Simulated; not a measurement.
## MgCl2 (model structure): what the settings do to the optical spectrum

How far do the settings move the optical read-outs of MgCl2 (model structure)? The cell was made here by substitution or stacking, whether or not such a phase is known.

Program: an electronic-structure code. Level of theory: DFT, PBE, plane-wave PAW, default files, scalar-relativistic, independent-particle optical response without local fields. Results are calculated unless marked as measured.

In doubt: masses and optical values from hybrid runs of this build are listed as unsure, which bears on optical spectra.

### 1. Set-up

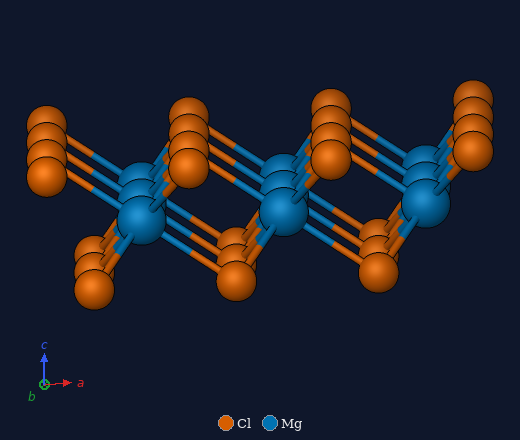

The starting structure, seen nearly edge on (chlorine orange, magnesium blue). 3×3×1 cells are drawn. Bonds to atoms that aren't drawn are left out. Some periodic images of atoms are drawn too.

The cell holds 3 atoms: 2 Cl and 1 Mg. Its edges and angles: a = 3.828 Å, b = 3.828 Å, c = 29.503 Å, α = 90.0°, β = 90.0°, γ = 60.2°. All Cd replaced by Mg in a single layer of CdCl2. Vacuum lies along c. The height across the vacuum is the one that the program set for its solve, not the one typed.

### 2. Relaxation

The structure was built or cut out here, so it is relaxed before any spectrum is computed.

This step: DFT, PBE, plane-wave PAW, default files, scalar-relativistic, relaxation.

Input file input.yaml:

```yaml
crystal:
  lattice:
    - [3.82796419, 0.0, 0.0]
    - [1.9011766, 3.32215699, 0.0]
    - [0.0, 0.0, 18.87396684]
  atoms:
    - { symbol: Cl, position: [0.0, 0.0, 0.57554503] }
    - { symbol: Cl, position: [0.33434183, 0.33098603, 0.42445497] }
    - { symbol: Mg, position: [0.66717091, 0.66549302, 0.5] }
  periodic: [true, true, false]
kpoints:
  mp_grid: { grid: [8, 8, 1] }
scf:
  occupations: { method: fermi_dirac, width: 0.05 }
hamiltonian:
  xc: pbe
  pseudopotentials: { kind: paw }
output:
  forces: true
  stress: true
relax:
  f_tol: 0.02
  max_steps: 50
  cell: {}
```

The run is started by

```console
$ dft run input.yaml --threads 4 --pin off --max-ram 8192MiB --backend cpu --events-out ev --progress --plain --runs-dir out
```

Numbers of over 12 decimals in the logs are rounded to 6 here.

The program printed:

```text
[...]
F+E_penalty+E_count = -4088.40673185 eV   max|allowed force component| = 1.243e-3 eV/Å   (the final SCF, on the basis selected at the relaxed cell)
  cell:  # Å, volume = 345.3454 Å³
    - [3.676306, 0.00673032, 0]
    - [1.831696, 3.187337, 0]
    - [0, 0, 29.503338]
  atoms:
    - { symbol: Cl, position: [0.000471062, -0.00120906, 0.366373] }
    - { symbol: Cl, position: [0.333871, 0.332195, 0.273350] }
    - { symbol: Mg, position: [0.667171, 0.665493, 0.319862] }
[key lines of the parts left out:]
SCF converged after 6 iterations
Free energy (F): -4088.406732 eV
Fermi energy:    -5.251469 eV
P = ½ c Tr σ = -0.0338 N/m
```

Run time: 5.2 s. Hardware: 4 threads of AMD EPYC 9R45, shared host; peak memory 0.74 GiB; 19 s of CPU time.

With the open boundary the program solves in a cell lengthened to 29.5 Å along the normal; volumes below are of that cell.

Relaxation path:

| step | energy less that of the first step (eV) | largest force component (eV/Å) | volume (Å³) |
| --- | --- | --- | --- |
| 1 | 0.0000 | 0.6038 | 375.20 |
| 2 | -0.0769 | 0.3244 | 367.68 |
| 3 | -0.1121 | 0.0224 | 360.04 |
| 4 | -0.1269 | 0.0165 | 348.83 |
| 5 | -0.1280 | 0.0013 | 345.35 |
| 6* | -0.1280 | 0.0012 | 345.35 |

Relaxation steps marked * repeat the geometry before them on a plane-wave basis chosen anew for their cell, so energy and pressure can jump there.

The run keeps the 2 symmetry operations that it works with, so distortions that break them were not tested.

| cell as run | before | after | change |
| --- | --- | --- | --- |
| a (Å) | 3.828 | 3.676 | -4.0 % |
| b (Å) | 3.828 | 3.676 | -4.0 % |
| γ (°) | 60.22 | 60.01 | -0.3 % |

The atoms that moved most (Å, along periodic axes as changes of fractional coordinates times the final cell, across vacuum about the mean position):

| atom | dx | dy | dz | length |
| --- | --- | --- | --- | --- |
| Cl2 | 0.000 | 0.004 | 0.054 | 0.054 |
| Cl1 | 0.000 | -0.004 | -0.054 | 0.054 |

The relaxed structure:

```xyz
3
Lattice="3.6763 0.0067 0.0000 1.8317 3.1873 0.0000 0.0000 0.0000 29.5033" Properties=species:S:1:pos:R:3
Cl   -0.0005   -0.0039   10.8092
Cl    1.8359    1.0611    8.0647
Mg    3.6717    2.1256    9.4370
```

The relaxation ends with a largest force component of 0.0012 eV/Å.

### 3. Spectrum

With the density converged, the vertical transitions are summed over the zone.

This step: DFT, PBE, plane-wave PAW, default files, scalar-relativistic, independent-particle optical response without local fields.

Input file input.yaml:

```yaml
crystal:
  lattice:
    - [3.6763063015, 0.0067303222, 0.0]
    - [1.8316960018, 3.1873374289, 0.0]
    - [0.0, 0.0, 17.74]
  atoms:
    - { symbol: Cl, position: [0.0004710623, -0.0012090596, 0.5773535801] }
    - { symbol: Cl, position: [0.3338707644, 0.332195093, 0.4226464199] }
    - { symbol: Mg, position: [0.6671709133, 0.6654930167, 0.5] }
kpoints:
  mp_grid: { grid: [8, 8, 1] }
scf:
  occupations: { method: fixed }
hamiltonian:
  xc: pbe
  pseudopotentials: { kind: paw }
output:
  optics:
    e_range: [0, 15]
    de: 0.05
    sigma: 0.1
    nscf_kmesh: { grid: [16, 16, 1] }
    bands: { spectra_wanted_up_to: 15 }
```

The program printed:

```text
[...]
Crystal: 3 atoms, lattice volume = 207.652 Å³
Basis set: ecut = 420 eV, 4075 PW (Γ)
Bands: 16, of which v1, the nominal top of the filled ones, is band 12 counted from 1 (11 counted from 0)
[...]
k-points: 34 of 64
[...]
SCF 1 converged in 8 iterations: F = -4088.406755 eV  dr2 = 1.29e-12
[...]
SCF converged after 8 iterations
Free energy (F): -4088.406755 eV
[...]
Fermi energy:    -5.019049 eV
[...]
(head of the table of spectra)
# eps_inf(xx yy zz) = 1.742738 1.742731 1.683136
# eps_inf_bands = all
# eps_inf_summed_bands(xx yy zz) = 1.730013 1.730006 1.670279
# eps_inf_completed(xx yy zz) = 1.742738 1.742731 1.683136
# k_sum = mesh_cells
# eps2_relative_error = 0.0007
# eps_inf_relative_error = 0.0041
# f_sum_n_eff(xx yy zz) = 13.096459 13.096141 13.056836 of n_electrons = 24.000000
# f_sum_n_eff_momentum_only(xx yy zz) = 16.922131 16.921296 16.874181
# n_bands = 45
# n_bands_set_by = photon_energy
# valid_up_to_ev = 19.700609
# evaluated_top_ev = 96.900000
# all_electron_strengths = true
# band_completion = completed
# lanczos_steps = 8
# wanted_up_to_ev = 15.000000
# change_inside_cells = 0.0004 (estimated)
```

Elapsed: 16 s, on 4 threads; peak memory 1.9 GiB; 60 s of CPU time.

Read-outs, printed or worked out from the files:

- static polarisability along x: 1.049 Å
- onset (0.5 % absorbance, or the direct gap if higher): 5.974 eV
- strongest absorbance peak: 11.08 eV
- peak absorbance: 20.32 %
- least direct gap on the mesh: 5.974 eV
- bands summed: 45
- spectra valid up to: 19.70 eV
- program's estimate of the k-sum error in Im epsilon: 0.07 %
- electrons in the f-sum: 13.10

The absorbance of the free sheet, E ∥ x or y has structure finer than the step of the table below, so its rows give means over 1 eV, whole bins alone (the curve runs from 0 to 15 eV). Peaks (eV: height): 8.4: 18.8, 9.8: 15.8, 11.1: 20.3, 13.8: 9.48.

Table of absorbance of the free sheet, E ∥ x or y by photon energy; means over each step:

| photon energy (eV) | absorbance of the free sheet, E ∥ x or y (%) |
| --- | --- |
| 5 | 0 |
| 6 | 1.21 |
| 7 | 2.50 |
| 8 | 11.7 |
| 9 | 12.4 |
| 10 | 13.8 |
| 11 | 16.6 |
| 12 | 9.04 |
| 13 | 7.34 |
| 14 | 6.30 |

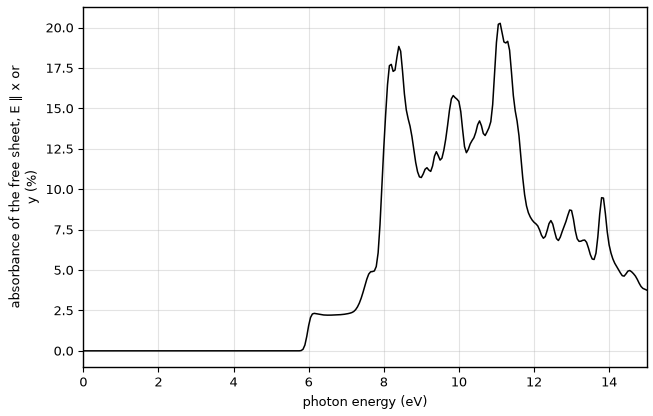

Absorbance of the free sheet, E ∥ x or y, plotted against photon energy.

### 4. Coarser mesh, 8×8×1

A change of the response mesh tests the sum over the zone.

input.yaml, as its differences from that of step 3:

```diff
@@ -21,3 +21,3 @@
     sigma: 0.1
-    nscf_kmesh: { grid: [16, 16, 1] }
+    nscf_kmesh: { grid: [8, 8, 1] }
     bands: { spectra_wanted_up_to: 15 }
```

The program printed:

```text
[...]
Crystal: 3 atoms, lattice volume = 207.652 Å³
Basis set: ecut = 420 eV, 4075 PW (Γ)
Bands: 16, of which v1, the nominal top of the filled ones, is band 12 counted from 1 (11 counted from 0)
[...]
k-points: 34 of 64
[...]
SCF 1 converged in 8 iterations: F = -4088.406755 eV  dr2 = 1.29e-12
[...]
SCF converged after 8 iterations
Free energy (F): -4088.406755 eV
[...]
Fermi energy:    -5.019049 eV
[...]
(head of the table of spectra)
# eps_inf(xx yy zz) = 1.742619 1.742581 1.683242
# eps_inf_bands = all
# eps_inf_summed_bands(xx yy zz) = 1.729930 1.729891 1.670235
# eps_inf_completed(xx yy zz) = 1.742619 1.742581 1.683242
# k_sum = mesh_cells
# eps2_relative_error = 0.0006
# eps_inf_relative_error = 0.0043
# f_sum_n_eff(xx yy zz) = 13.096457 13.095456 13.057223 of n_electrons = 24.000000
# f_sum_n_eff_momentum_only(xx yy zz) = 16.923781 16.921411 16.875233
# n_bands = 45
# n_bands_set_by = photon_energy
# valid_up_to_ev = 19.700609
# evaluated_top_ev = 97.100000
# all_electron_strengths = true
# band_completion = completed
# lanczos_steps = 8
# wanted_up_to_ev = 15.000000
# change_inside_cells = 0.0008 (estimated)
```

The job ended after 6.1 s (4 threads; peak memory 1 GiB; 23 s of CPU time).

Numbers from this step:

| Item | Value |
| --- | --- |
| static polarisability along x | 1.048 Å |
| program's estimate of the k-sum error in Im epsilon | 0.06 % |

The absorbance of the free sheet has structure finer than the step of the table below, so its rows give means over 1 eV, whole bins alone (the curve runs from 0 to 15 eV). Peaks (eV: height): base run 8.4: 18.8, 9.8: 15.8, 11.1: 20.3, 13.8: 9.48; coarser mesh, 8×8×1 8.4: 18.8, 9.8: 15.8, 11.1: 20.3, 13.8: 9.47.

The runs together. The absorbance of the free sheet by photon energy; means over each step:

| photon energy (eV) | base run (%) | coarser mesh, 8×8×1 (%) |
| --- | --- | --- |
| 5 | 0 | 0 |
| 6 | 1.21 | 1.21 |
| 7 | 2.50 | 2.50 |
| 8 | 11.7 | 11.7 |
| 9 | 12.4 | 12.4 |
| 10 | 13.8 | 13.8 |
| 11 | 16.6 | 16.6 |
| 12 | 9.04 | 9.04 |
| 13 | 7.34 | 7.34 |
| 14 | 6.30 | 6.30 |

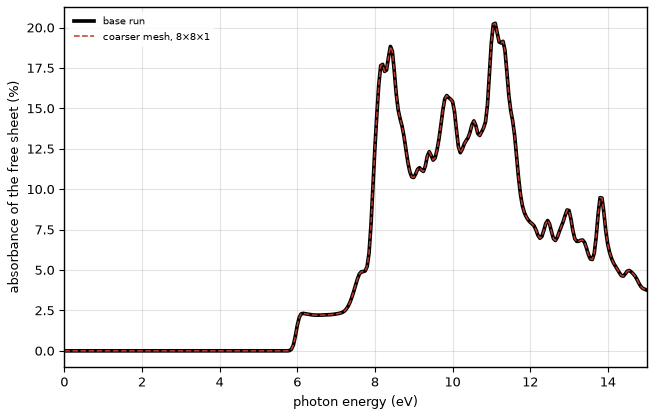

Absorbance of the free sheet against photon energy.

The static polarisability stays at 1.05 Å, the least direct gap stays at 5.97 eV, the onset stays at 5.97 eV and the strongest peak stays at 11.1 eV, in 39 % of the base run's time.

### 5. Hybrid HSE06

With a share of exact exchange the empty bands move up; the electron-hole attraction is still left out at this level.

This step: DFT, HSE06, plane-wave PAW, default files, scalar-relativistic, independent-particle optical response without local fields.

input.yaml, as its differences from that of step 4:

```diff
@@ -10,7 +10,8 @@
 kpoints:
-  mp_grid: { grid: [8, 8, 1] }
+  mp_grid: { grid: [5, 5, 1] }
 scf:
   occupations: { method: fixed }
+  n_extra_bands: 16
 hamiltonian:
-  xc: pbe
+  xc: hse06
   pseudopotentials: { kind: paw }
@@ -20,4 +21,4 @@
     de: 0.05
-    sigma: 0.1
+    sigma: 0.15
     nscf_kmesh: { grid: [8, 8, 1] }
-    bands: { spectra_wanted_up_to: 15 }
+    bands: scf
```

The program printed:

```text
[...]
Crystal: 3 atoms, lattice volume = 207.652 Å³
Basis set: ecut = 420 eV, 4075 PW (Γ)
Bands: 28, of which v1, the nominal top of the filled ones, is band 12 counted from 1 (11 counted from 0)
[...]
k-points: 13 of 25
[...]
SCF 3 converged in 7 iterations: F = -4090.238881 eV  dr2 = 1.10e-12
[...]
SCF 4 converged in 2 iterations: F = -4090.238881 eV  dr2 = 4.27e-12
[...]
Free energy (F): -4090.238881 eV
[...]
Fermi energy:    -5.987044 eV
[...]
(head of the table of spectra)
# eps_inf(xx yy zz) = 1.564616 1.564616 1.517625
# eps_inf_bands = summed_by_request
# eps_inf_summed_bands(xx yy zz) = 1.564616 1.564616 1.517625
# k_sum = mesh_points (a hybrid's exchange is known at the k-points alone)
# f_sum_n_eff(xx yy zz) = 12.009569 12.009324 11.733479 of n_electrons = 24.000000
# f_sum_n_eff_momentum_only(xx yy zz) = 11.945421 11.945136 11.692533
# n_bands = 28
# valid_up_to_ev = 12.733492
# loss_band_truncation_warned_of = loss_summed_bands_xx loss_summed_bands_yy loss_summed_bands_zz
# evaluated_top_ev = 96.150000
# all_electron_strengths = true
```

It took 9.5 min on 4 threads; peak memory 2.8 GiB.

This step gave:

```
static polarisability along x : 0.7971 Å
least direct gap on the mesh  : 7.356 eV
bands summed                  : 28
spectra valid up to           : 12.73 eV
electrons in the f-sum        : 12.01
```

The sum runs over mesh points 0.25 Å⁻¹ apart with no interpolation, so peaks are partly noise of the mesh and static values carry its error.

The runs together. Absorbance of the free sheet against photon energy; read off at these points:

| photon energy (eV) | base run (%) | hybrid HSE06 (%) |
| --- | --- | --- |
| 5.0 | 0 | 0 |
| 6.0 | 1.56 | 0 |
| 7.0 | 2.28 | 0.00669 |
| 8.0 | 12.5 | 3.33 |
| 8.4 | 18.8 | 1.61 |
| 9.0 | 10.7 | 6.35 |
| 9.8 | 15.6 | 15.7 |
| 10.0 | 15.4 | 13.7 |
| 11.0 | 19.1 | 10.6 |
| 11.4 | 17.2 | 18.7 |
| 12.0 | 7.96 | 16.1 |
| 12.5 | 7.84 | 19.2 |
| 13.0 | 8.68 | - |
| 13.8 | 9.48 | - |
| 14.0 | 6.56 | - |
| 15.0 | 3.76 | - |

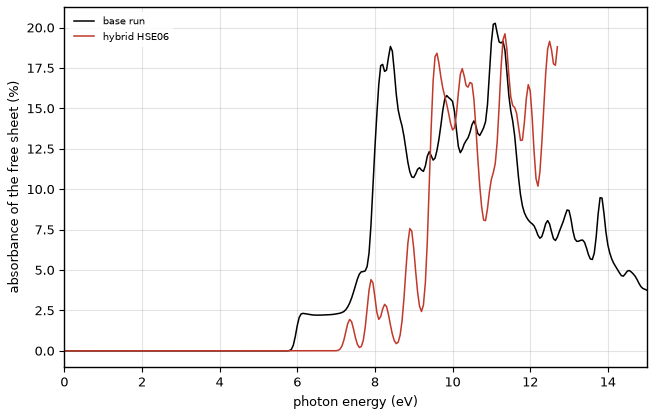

Absorbance of the free sheet against photon energy.

The static polarisability goes from 1.05 to 0.797 Å and the least direct gap goes from 5.97 to 7.36 eV, at 37 times the base run's time. The lines are 0.15 eV wide here and 0.1 eV there, which moves peaks by itself. Part of this change is the error of a sum at mesh points without interpolation, not the method.

### 6. Runs side by side

Times are for 4 threads of AMD EPYC 9R45, shared host. The runs compared:

| no. | run | static polarisability along x (Å) | least direct gap on the mesh (eV) | time | memory (GiB) |
| --- | --- | --- | --- | --- | --- |
| 1 | spectrum | 1.049 | 5.974 | 16 s | 1.9 |
| 2 | coarser mesh, 8×8×1 | 1.048 | 5.974 | 6.1 s | 1.0 |
| 3 | hybrid HSE06 (k not converged) | 0.7971 | 7.356 | 9.5 min | 2.8 |

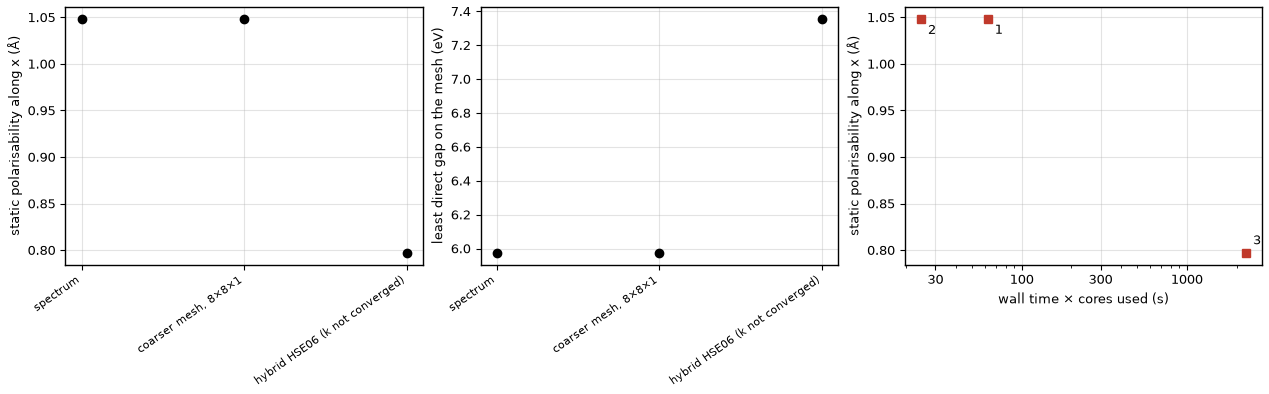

The series as plots; the last panel sets the first result against cost, with the runs numbered as in the table.

### 7. Results

| Quantity | Value |
| --- | --- |
| static polarisability along x | 1.05 Å |
| onset (0.5 % absorbance, or the direct gap if higher) | 5.97 eV |
| strongest absorbance peak | 11.1 eV |
| peak absorbance | 20.3 % |

What this shows: The static polarisability moves most in “hybrid HSE06” (-24 %, partly through the sum over k). It changes by under 1 % in “coarser mesh, 8×8×1”. Lines 0.1 eV wide carry a tail of absorption under the direct gap, past the threshold already at 5.91 eV. Across the runs of step 6 the static polarisability along x runs from 0.797 Å (hybrid HSE06 (k not converged)) to 1.05 Å (spectrum), while the wall time spans a factor of 93. Excitons and phonon-assisted transitions are missing, and so are local fields; PBE gaps are as a rule too small, which pulls the onset down and the polarisability up. In the base run ε includes the program's bounded estimate of what the bands above those summed add. In the base run the cell is 17.7 Å high, and the in-plane polarisability is (ε − 1) times that height over 4π; a run in another cell uses its own height.

[Logs are printed without paths, hosts, clocks, repeated set-up lines and the standing remarks that a program may print on its own settings, such as how far it seeks lower states.]

[Hosts, paths, dates, database ids (printed as entryN), source tags and the programs' standing remarks are cut or masked in the printed files.]
